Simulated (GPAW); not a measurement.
Consider NaF (Villiaumite, Fm-3m).

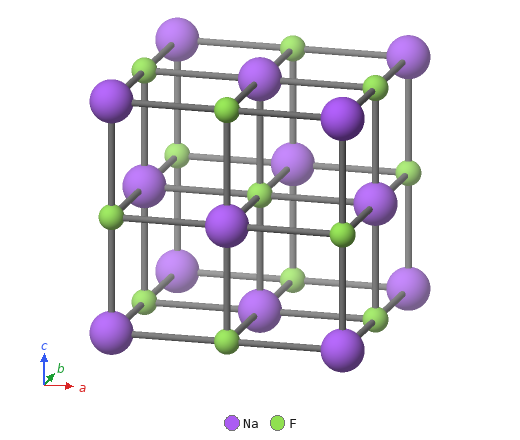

The structure (sodium purple, fluorine green). Some periodic images of atoms are drawn too.

```
Na F
1.0
     0.00000    2.32000    2.32000
     2.32000    0.00000    2.32000
     2.32000    2.32000    0.00000
Na F
1 1
Direct
  0.00000 0.00000 0.00000
  0.50000 0.50000 0.50000
```

Absorber: atom 2, with 6 Na at 2.32 Å (octahedral, site symmetry m-3m). Method: GPAW, PBE, full core hole (charged cell), 16-atom cell with 6.6 Å between holes, 4×4×4 k points, dipole transitions, Gaussian full width 0.9 eV up to 4 eV, rising linearly to 3.5 eV at 25 eV.

**Question.** What does the F K edge look like?

Main maxima up to 24 eV above the zero (height): 4.3 eV (2.37), 5.9 eV (1.96), 13.0 eV (1.70) and 21.3 eV (1.46). A K edge sees empty p states on the absorber. The total-energy difference plus the lowest empty eigenvalue puts the zero at 694.84 eV. One term is added: -9.97 eV, since the hole is spin-paired here and a spin-polarised one costs that much less in the free atom (computed apart). The photon energy is then 684.87 eV. The functional and the charged cell's background leave an error of a few eV in such absolute values.

The F K spectrum (energy from the lowest empty level; intensity scaled to a mean of 1 over the first 20 eV):

```
E (eV)  intensity
  -2.0       0.00
  -0.5       0.00
   1.0       0.08
   2.5       0.72
   4.0       2.21
   5.5       1.88
   7.0       1.51
   8.5       0.34
  10.0       0.32
  11.5       0.99
  13.0       1.70
  14.5       0.87
  16.0       0.56
  17.5       0.78
  19.0       1.14
  20.5       1.40
  22.0       1.39
  23.5       0.91
  25.0       0.62
  26.5       0.70
  28.0       0.69
  29.5       0.51
  31.0       0.45
```

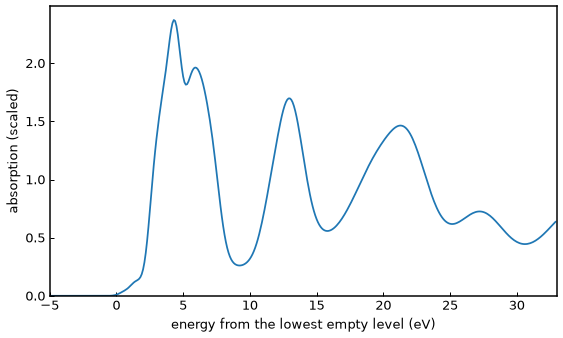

The F K edge.

The mesh is coarse (0.29 Å⁻¹ between points), so small maxima may be mesh ripples. Lifetime broadening is put in by hand, and intensities beyond about 20 eV depend on it and on the partial waves. The structure is a published determination, not relaxed.

Measured cost of the runs behind these results (GPAW, PBE, NaF, cutoff 500 eV), all on 4 MPI ranks of Arm Neoverse V2, shared host:

| run | atoms | k-mesh | spectrum's k-mesh | empty bands | core hole | wall time |
| --- | --- | --- | --- | --- | --- | --- |
| SCF | 2 | 9×9×9 | – | – | – | 3.5 s |
| core-level spectrum | 16 | 4×4×4 | 4×4×4 | 122 | FCH | 73 s |

[Banner, clock and machine lines of the logs are left out without a mark of their own.]

[Logs are printed without paths, hosts, clocks, repeated set-up lines and the standing remarks that a program may print on its own settings, such as how far it seeks lower states.]

[Hosts, paths, dates, database ids (printed as entryN), source tags and the programs' standing remarks are cut or masked in the printed files.]

[Lists of maxima count a maximum above −3 eV only where it reaches 4 % of the highest in the window and stands out from its surroundings by 2 % of it (1.5 % where it reaches 55 %); shoulders and weaker maxima are passed over, and of the rest the first, up to two pre-edge ones and the few strongest are named.]
